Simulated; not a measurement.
ZrH2SF4: geometry relaxation

System: ZrH2SF4.
Method: RKS PBE0-D4/def2-SVP.

The input holds or restrains some coordinates. Forces given for the steps count only the free coordinates. Figures and captions count atoms from 1; the log counts them from 0 in places.

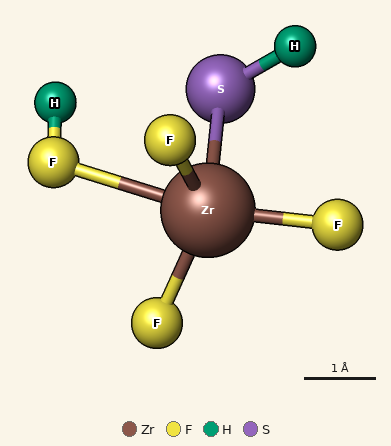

The input geometry (ball-and-stick view, seen at a tilt). Sticks mark near contacts. Bond lengths as drawn: F–H 0.97 Å, F–Zr 1.85 to 2.34 Å, H–S 1.34 Å and S–Zr 2.46 Å.

Input file:
```yaml
crystal:
  periodic: [false, false, false]
  atoms:
    - {symbol: Zr, position_ang: [-0.697700, -0.413600, -0.261300]}
    - {symbol: F, position_ang: [1.250000, -1.172300, 0.787700]}
    - {symbol: F, position_ang: [0.407400, -0.919100, -1.657400]}
    - {symbol: F, position_ang: [-1.414500, -1.499000, 1.047900]}
    - {symbol: F, position_ang: [-2.060000, 0.556900, -1.044200]}
    - {symbol: H, position_ang: [1.856200, -0.432400, 0.917700]}
    - {symbol: S, position_ang: [0.450800, 1.567100, 0.647800]}
    - {symbol: H, position_ang: [0.207800, 2.312200, -0.438100]}
basis:
  gaussian: {orbitals: def2-SVP}
hamiltonian: {xc: pbe0, dispersion: d4}
relax: {f_tol: 0.04, max_steps: 150, escape_saddle: false, constraints: [{distance: [0, 6]}, {distance: [1, 5]}, {distance: [0, 1]}, {distance: [5, 6]}]}
```

Hardware: 8 threads of Arm Neoverse V1, 23 GiB of memory available, shared host.

Launch command:
```bash
dft run in.yaml --threads 8 --pin off --events-out ev --progress --plain --max-ram 19148MiB
```

The program's output:
```
Functional definition: PBE0
  name "PBE0"
  cite "Adamo & Barone, J. Chem. Phys. 110, 6158 (1999) doi:10.1063/1.478522"
  cite "Perdew, Burke & Ernzerhof, Phys. Rev. Lett. 77, 3865 (1996) doi:10.1103/PhysRevLett.77.3865"
  parent pbe
  parameter a = 0.25
  parameter kappa = 0.804
  parameter beta = 0.06672455060314922
  exchange = (1 - a)*pbe_x(kappa = kappa, mu = beta*pi^2/3) + a*exact_x
  correlation = pbe_c(beta = beta)
1190 factors; integrals over basis functions are off by at most 2.9e-4 eV
mean field evaluation 1: about -22991.6792 eV, gradient 6.2e1 eV
mean field evaluation 2: about -22972.3130 eV, gradient 1.3e2 eV
mean field evaluation 4: about -22997.7607 eV, gradient 4.1e0 eV
mean field evaluation 8: about -22997.8436 eV, gradient 8.1e-2 eV
mean field evaluation 16: about -22997.8436 eV, gradient 1.9e-5 eV
mean field -22997.84364079 eV, -845.1551653007 hartree, gradient 1.9e-5 eV, S^2 0.000000; 0 other end points of the search recorded, 0 dependent functions left out
the calculation of the forces begins
reference -22997.84370205 eV, -845.1551675520 hartree; 33, 33 occupied and 82, 82 virtual orbitals, 1190 factors
relax step   1: F+E_penalty+E_count = -22998.00701631 eV  Δ(F+E_penalty+E_count) = +0.000e0 eV  max|allowed force component| = 1.619e0 eV/Å  Δτ_max = 0.0000 Å  (28 SCF iters, accepted)
  distance Zr 0 - S 6 held at 2.463471 Å   reaction = +7.1150e-1 eV/Å
  distance F 1 - H 5 held at 0.965314 Å   reaction = +1.2568e0 eV/Å
  distance Zr 0 - F 1 held at 2.338709 Å   reaction = +6.7570e-3 eV/Å
  distance H 5 - S 6 held at 2.458861 Å   reaction = +4.1229e-3 eV/Å
these checks for a lower state are left out or cut short: starts, cluster_reference, orbital_swaps, neighbouring_geometries, increment
1190 factors; integrals over basis functions are off by at most 3.0e-4 eV
mean field -22998.10005705 eV, -845.1645884244 hartree, gradient 1.6e-5 eV, S^2 0.000000; 0 other end points of the search recorded, 0 dependent functions left out
[... from here on the field's lines of each further geometry are left out, up to the last ...]
relax step   2: F+E_penalty+E_count = -22998.25846631 eV  Δ(F+E_penalty+E_count) = -2.515e-1 eV  max|allowed force component| = 5.875e-1 eV/Å  Δτ_max = 0.1932 Å  (36 SCF iters, accepted)
relax step   3: F+E_penalty+E_count = -22998.28676212 eV  Δ(F+E_penalty+E_count) = -2.830e-2 eV  max|allowed force component| = 3.339e-1 eV/Å  Δτ_max = 0.1910 Å  (29 SCF iters, accepted)
relax step   4: F+E_penalty+E_count = -22998.30268028 eV  Δ(F+E_penalty+E_count) = -1.592e-2 eV  max|allowed force component| = 1.127e-1 eV/Å  Δτ_max = 0.1296 Å  (31 SCF iters, accepted)
relax step   5: F+E_penalty+E_count = -22998.30704016 eV  Δ(F+E_penalty+E_count) = -4.360e-3 eV  max|allowed force component| = 8.375e-2 eV/Å  Δτ_max = 0.0994 Å  (30 SCF iters, accepted)
relax step   6: F+E_penalty+E_count = -22998.30880397 eV  Δ(F+E_penalty+E_count) = -1.764e-3 eV  max|allowed force component| = 1.535e-2 eV/Å  Δτ_max = 0.0349 Å  (32 SCF iters, accepted)
relax step   7: F+E_penalty+E_count = -22998.30950345 eV  Δ(F+E_penalty+E_count) = -6.995e-4 eV  max|allowed force component| = 2.744e-2 eV/Å  Δτ_max = 0.0346 Å  (32 SCF iters, accepted)
relax step   8: F+E_penalty+E_count = -22998.31003085 eV  Δ(F+E_penalty+E_count) = -5.274e-4 eV  max|allowed force component| = 7.867e-2 eV/Å  Δτ_max = 0.0590 Å  (31 SCF iters, accepted)
the calculation of the forces begins
reference -22998.15143532 eV, -845.1664765411 hartree; 33, 33 occupied and 82, 82 virtual orbitals, 1190 factors
relax step   9: F+E_penalty+E_count = -22998.31032207 eV  Δ(F+E_penalty+E_count) = -2.912e-4 eV  max|allowed force component| = 2.729e-2 eV/Å  Δτ_max = 0.0086 Å  (25 SCF iters, accepted)
```

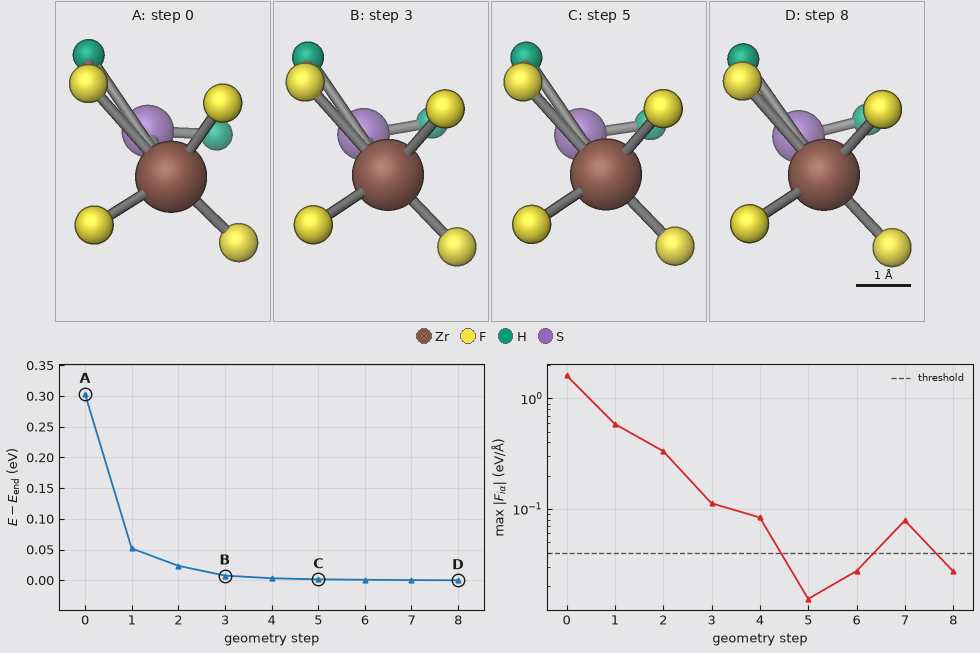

Frames of the restrained relaxation (ball-and-stick view, seen at a tilt) above the curves, on which the letters mark them (the first geometry is step 0 here and step 1 in the log).

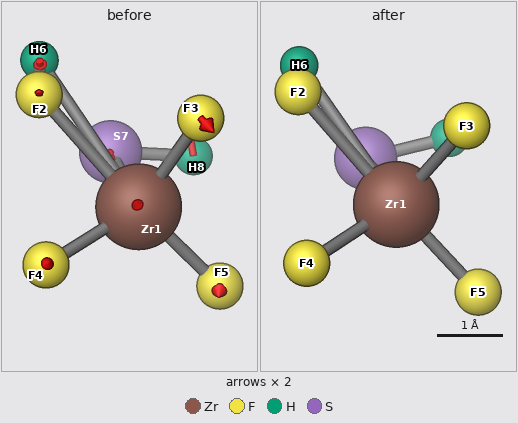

Before (left) and after (right) the restrained relaxation, at one scale (ball-and-stick view, seen at a tilt). The red arrows give the displacements, magnified 2 times. Over 8 geometry steps the energy falls by 0.303 eV. The largest force component goes from 1.6 to 0.027 eV/Å. H8 moves most after the best rigid fit: 0.29 Å. By element the largest moves are H 0.29 Å, F 0.19 Å, S 0.17 Å, Zr 0.10 Å. Among the contacts that change: Zr1–H6 2.813 → 2.704 Å, Zr1–F3 1.851 → 1.899 Å, Zr1–F5 1.847 → 1.894 Å, S7–H8 1.339 → 1.355 Å. Among the angles that change: F3–Zr1–S7 102.7° → 113.3°, F2–Zr1–F5 167.1° → 175.8°, F3–Zr1–H6 76.8° → 85.4°. (Atoms are counted from 1 in the order of the input.)

```
  distance Zr 0 - S 6 held at 2.463471 Å   reaction = -5.2443e-1 eV/Å
  distance F 1 - H 5 held at 0.965314 Å   reaction = +1.0678e0 eV/Å
  distance Zr 0 - F 1 held at 2.338709 Å   reaction = -3.0375e-1 eV/Å
  distance H 5 - S 6 held at 2.458861 Å   reaction = +1.7791e-1 eV/Å
1190 factors; integrals over basis functions are off by at most 2.9e-4 eV
mean field -22998.15137290 eV, -845.1664742471 hartree, gradient 1.0e-5 eV, S^2 0.000000; 1 other end points of the search recorded, 0 dependent functions left out
the calculation of the forces begins
reference -22998.15143532 eV, -845.1664765411 hartree; 33, 33 occupied and 82, 82 virtual orbitals, 1190 factors
Total energy: -22998.31038449 eV, -845.1723178153 hartree
Atom 0 at    -0.648210    -0.339349    -0.222824 Å, force    -0.471530    -0.330805    -0.331407 eV/Å
Atom 1 at     1.299224    -1.146098     0.790201 Å, force     0.795749     0.794892     0.314147 eV/Å
Atom 2 at     0.266184    -0.969216    -1.763170 Å, force     0.010982     0.002588    -0.016657 eV/Å
Atom 3 at    -1.404265    -1.590658     0.987422 Å, force     0.000351     0.015374     0.003779 eV/Å
Atom 4 at    -2.162791     0.436133    -1.054334 Å, force    -0.006307    -0.001967     0.000244 eV/Å
Atom 5 at     1.786336    -0.328838     0.953419 Å, force    -0.648915    -0.755497    -0.197369 eV/Å
Atom 6 at     0.373320     1.674358     0.762138 Å, force     0.321085     0.291906     0.199968 eV/Å
Atom 7 at     0.490202     2.263469    -0.452752 Å, force    -0.001416    -0.016489     0.027295 eV/Å
Dipole moment:     0.551956     0.156569     0.121135 e Å
```

Trajectory as extended XYZ (Å, eV, eV/Å), 9 frames, from step=1 to step=9:
```
8
Properties=species:S:1:pos:R:3:forces:R:3 step=1 energy=-22998.00702
Zr   -0.6977   -0.4136   -0.2613    1.1868   1.4070   0.6419
F     1.2500   -1.1723    0.7877    1.1389   0.5894   0.5825
F     0.4074   -0.9191   -1.6574    0.7170  -0.8227  -1.6189
F    -1.4145   -1.4990    1.0479   -0.8687  -1.3921   1.2524
F    -2.0600    0.5569   -1.0442   -1.3940   0.6391  -0.8604
H     1.8562   -0.4324    0.9177   -0.9560  -0.8078  -0.3363
S     0.4508    1.5671    0.6478    0.2096   0.2119   0.6150
H     0.2078    2.3122   -0.4381   -0.0336   0.1753  -0.2763
8
Properties=species:S:1:pos:R:3:forces:R:3 step=2 energy=-22998.25847
Zr   -0.6006   -0.3222   -0.2203   -0.9273  -0.6978  -0.7227
F     1.2726   -1.1786    0.8874    0.7821   0.9034  -0.1791
F     0.3058   -1.0494   -1.7576   -0.2069   0.3001   0.5875
F    -1.4234   -1.5259    1.0096    0.1412   0.2288  -0.2563
F    -2.0880    0.4835   -1.1114    0.4261  -0.1607   0.2695
H     1.8084   -0.3807    0.7982   -0.5267  -0.7813   0.2737
S     0.4445    1.6653    0.7928    0.2303   0.2465  -0.1819
H     0.2807    2.3078   -0.3987    0.0813  -0.0390   0.2094
8
Properties=species:S:1:pos:R:3:forces:R:3 step=3 energy=-22998.28676
Zr   -0.6461   -0.3539   -0.2258   -0.3254  -0.1025  -0.6600
F     1.3125   -1.1629    0.7635    0.8433   0.7836   0.5426
F     0.2905   -1.0284   -1.7435   -0.1738   0.0258   0.1061
F    -1.4418   -1.5576    1.0048    0.0089  -0.0613   0.0551
F    -2.1204    0.4848   -1.0842    0.1439  -0.0965   0.0859
H     1.8331   -0.3815    0.9875   -0.7118  -0.8227  -0.4086
S     0.4530    1.6362    0.7228    0.1507   0.4801   0.0311
H     0.3192    2.3632   -0.4249    0.0641  -0.2064   0.2478
8
Properties=species:S:1:pos:R:3:forces:R:3 step=4 energy=-22998.30268
Zr   -0.6515   -0.3554   -0.2279   -0.3849  -0.2937  -0.4563
F     1.2844   -1.1546    0.8128    0.8479   0.7947   0.2756
F     0.2748   -1.0134   -1.7539   -0.0582   0.0100   0.0607
F    -1.4231   -1.5829    0.9984    0.0184   0.0157  -0.0008
F    -2.1530    0.4262   -1.0764    0.0002   0.0020   0.0045
H     1.8146   -0.3556    0.9239   -0.7066  -0.7714  -0.1564
S     0.4080    1.6519    0.7296    0.3132   0.3124   0.3265
H     0.4458    2.3835   -0.4065   -0.0301  -0.0697  -0.0538
8
Properties=species:S:1:pos:R:3:forces:R:3 step=5 energy=-22998.30704
Zr   -0.6426   -0.3422   -0.2251   -0.4177  -0.2963  -0.3240
F     1.2810   -1.1518    0.8302    0.8814   0.7667   0.1790
F     0.2919   -1.0039   -1.7445   -0.0308   0.0150   0.0388
F    -1.4282   -1.5647    0.9956    0.0042  -0.0093  -0.0118
F    -2.1301    0.4600   -1.0815    0.0153   0.0015   0.0076
H     1.8284   -0.3589    0.8908   -0.7327  -0.7756  -0.0590
S     0.4182    1.6511    0.7597    0.2660   0.3199   0.1109
H     0.3814    2.3101   -0.4250    0.0143  -0.0218   0.0586
8
Properties=species:S:1:pos:R:3:forces:R:3 step=6 energy=-22998.30880
Zr   -0.6410   -0.3418   -0.2258   -0.4385  -0.3206  -0.3108
F     1.2872   -1.1596    0.8148    0.8393   0.8160   0.2458
F     0.2817   -0.9992   -1.7514   -0.0067   0.0039  -0.0015
F    -1.4160   -1.5724    0.9937   -0.0020   0.0021  -0.0053
F    -2.1368    0.4530   -1.0718   -0.0133   0.0113  -0.0085
H     1.8095   -0.3546    0.9198   -0.6791  -0.7798  -0.1287
S     0.4097    1.6600    0.7528    0.2879   0.2769   0.2148
H     0.4058    2.3144   -0.4320    0.0125  -0.0098  -0.0058
8
Properties=species:S:1:pos:R:3:forces:R:3 step=7 energy=-22998.30950
Zr   -0.6435   -0.3414   -0.2248   -0.4532  -0.3335  -0.3022
F     1.2910   -1.1548    0.8075    0.8250   0.8085   0.2689
F     0.2738   -0.9908   -1.7556    0.0102  -0.0007  -0.0198
F    -1.4118   -1.5812    0.9899    0.0008   0.0125  -0.0029
F    -2.1459    0.4462   -1.0652   -0.0222   0.0133  -0.0114
H     1.8019   -0.3453    0.9321   -0.6699  -0.7704  -0.1527
S     0.3971    1.6650    0.7550    0.3036   0.2847   0.2209
H     0.4375    2.3021   -0.4388    0.0056  -0.0143  -0.0009
8
Properties=species:S:1:pos:R:3:forces:R:3 step=8 energy=-22998.31003
Zr   -0.6471   -0.3395   -0.2228   -0.4796  -0.3426  -0.3135
F     1.2982   -1.1471    0.7936    0.7977   0.7983   0.3057
F     0.2646   -0.9731   -1.7624    0.0222  -0.0001  -0.0280
F    -1.4046   -1.5921    0.9856    0.0027   0.0223   0.0012
F    -2.1602    0.4375   -1.0545   -0.0155   0.0039  -0.0044
H     1.7878   -0.3303    0.9516   -0.6493  -0.7564  -0.1901
S     0.3759    1.6738    0.7616    0.3285   0.3200   0.1504
H     0.4854    2.2706   -0.4526   -0.0067  -0.0455   0.0787
8
Properties=species:S:1:pos:R:3:forces:R:3 step=9 energy=-22998.31032
Zr   -0.6482   -0.3393   -0.2228   -0.4715  -0.3308  -0.3314
F     1.2992   -1.1461    0.7902    0.7957   0.7949   0.3141
F     0.2662   -0.9692   -1.7632    0.0110   0.0026  -0.0167
F    -1.4043   -1.5907    0.9874    0.0004   0.0154   0.0038
F    -2.1628    0.4361   -1.0543   -0.0063  -0.0020   0.0002
H     1.7863   -0.3288    0.9534   -0.6489  -0.7555  -0.1974
S     0.3733    1.6744    0.7621    0.3211   0.2919   0.2000
H     0.4902    2.2635   -0.4528   -0.0014  -0.0165   0.0273
```

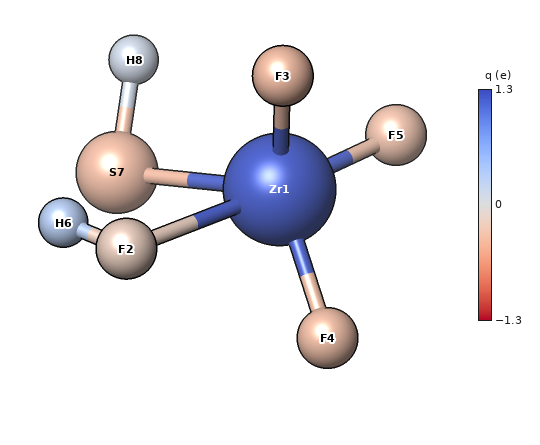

Mulliken charges, as the colour of each atom (ball-and-stick view, seen at a tilt; atoms are numbered from 1 in the order of the input). By element: Zr +1.19, F −0.35 to −0.18, H +0.14 to +0.30 and S −0.40 e.

Key numbers:

```json
{"quantity": "outcome", "value": "converged under the restraints of the input"}
{"quantity": "total energy", "value": "−22998.3104 eV"}
{"quantity": "mean-field energy", "value": "−22998.1514 eV"}
{"quantity": "dispersion energy", "value": "−0.1589 eV"}
{"quantity": "SCF solution under orbital rotations", "value": "stable"}
{"quantity": "largest force (length of the vector) at the end, held atoms and coordinates included", "value": "1.168 eV/Å"}
{"quantity": "dipole moment", "value": "2.82 D"}
{"quantity": "wall time", "value": "14 s (CPU time 91 s)"}
{"quantity": "peak memory", "value": "0.3 GiB"}
```
